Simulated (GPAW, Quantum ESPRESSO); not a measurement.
# The L₃ absorption edge of Rh: what the core hole does

Rhodium (Rh), cubic, space group Fm3̄m (No. 225), a = 3.796 Å. Nearest to the absorbing atom are 12 Rh at 2.68 Å. The Rh L₃ edge was computed with PBE in GPAW, from dipole transitions into the empty bands. Each line is drawn as a Gaussian of 2.13 eV full width that widens to 3.5 eV at 25 eV.

Both curves are for the same site and scaled to the same mean over the first 20 eV, so a change of the whole doesn't show. Each counts energy from its own Fermi level.

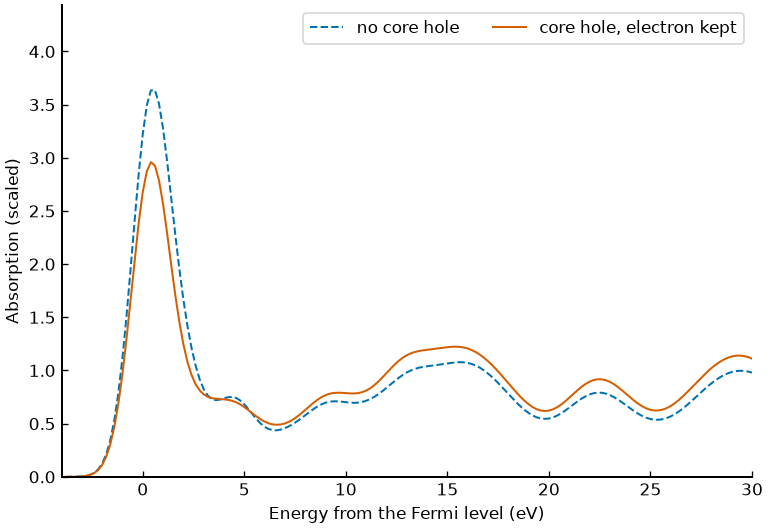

With the hole, the first 6 eV of the scaled curve hold 16 % less weight than without it. Point by point the curves differ by up to 20 % of the greatest height. In a metal the hole can pull levels below the Fermi level, where they fill and no longer absorb. A strong maximum stays near 0.4 eV and shrinks to 81 % of its height. The L₂ edge, which follows at higher energy, isn't included. With holes 6.0 Å apart the shape may not be converged with the size of the cell.

Run times and hardware (PBE, Rh), all on 4 MPI ranks of Arm Neoverse V2, shared host:

| program | run | atoms | k-mesh | cutoff | spectrum's k-mesh | empty bands | core hole | wall time |
| --- | --- | --- | --- | --- | --- | --- | --- | --- |
| Quantum ESPRESSO's pw.x | SCF | 1 | 12×12×12 | 55 Ry | – | – | – | 2.7 s |
| GPAW | core-level spectrum | 1 | 15×15×15 | 500 eV | 9×9×9 | 17 | – | – |
| GPAW | core-level spectrum | 13 | 3×3×3 | 500 eV | 4×4×4 | 174 | XCH | – |

[This study's Quantum ESPRESSO runs used version 7.5.]
